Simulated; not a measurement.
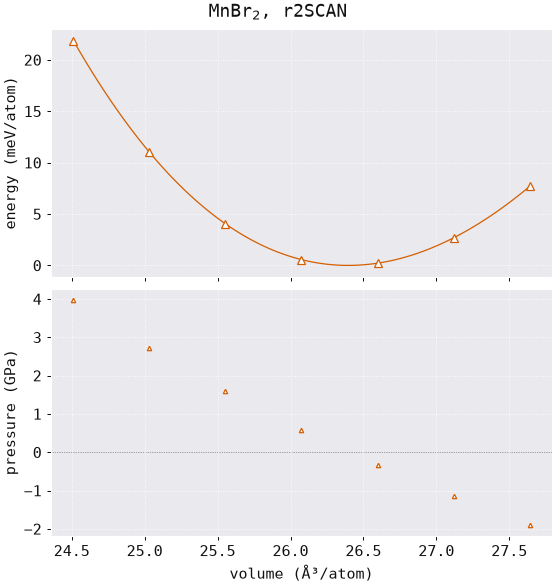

Computed with an electronic-structure code: all-electron LAPW DFT, collinear spins; energies at scaled volumes of the given cell, shape and fractions fixed, counted from the fit's minimum, third-order Birch-Murnaghan fit. Level: r2SCAN, collinear spin.

- k mesh: 8×8×5
- occupations: Fermi–Dirac
- smearing width: 0.05 eV
- potentials: all electron LAPW, scalar relativistic
- program settings: basis error eV/atom 0.002

Structure:
```yaml
crystal:
  lattice:
    - [3.82000, 0.00000, 0.00000]
    - [-1.91000, 3.30822, 0.00000]
    - [0.00000, 0.00000, 6.19000]
  atoms:
    - { symbol: Br, position: [0.66667, 0.33333, 0.75000] }
    - { symbol: Br, position: [0.33333, 0.66667, 0.25000] }
    - { symbol: Mn, position: [0.00000, 0.00000, 0.00000] }
```

Figure. Energy and pressure against volume for MnBr₂, space group P-3m1 (No. 164).

A third-order Birch–Murnaghan fit gives V0 = 26.39 Å³/atom, B0 = 45.6 GPa and B′ = 4.4. The energy is 21.88 meV/atom at volume 24.51 Å³/atom and 7.69 meV/atom at 27.64 Å³/atom; the lowest computed point is at volume 26.60 Å³/atom (0.22 meV/atom). The pressure falls from 3.98 GPa at volume 24.51 Å³/atom to −1.89 GPa at 27.64 Å³/atom, and changes sign near 26.41 Å³/atom.

Keep in mind: shape and atomic fractions are frozen while scaling, which makes layered, chain and framework solids too stiff.

A run of the r2SCAN equation of state behind this (3 atoms in its input) needed 2.3 min of wall time on 4 threads of Arm Neoverse V1. The host was shared with other jobs. The program was a development build.
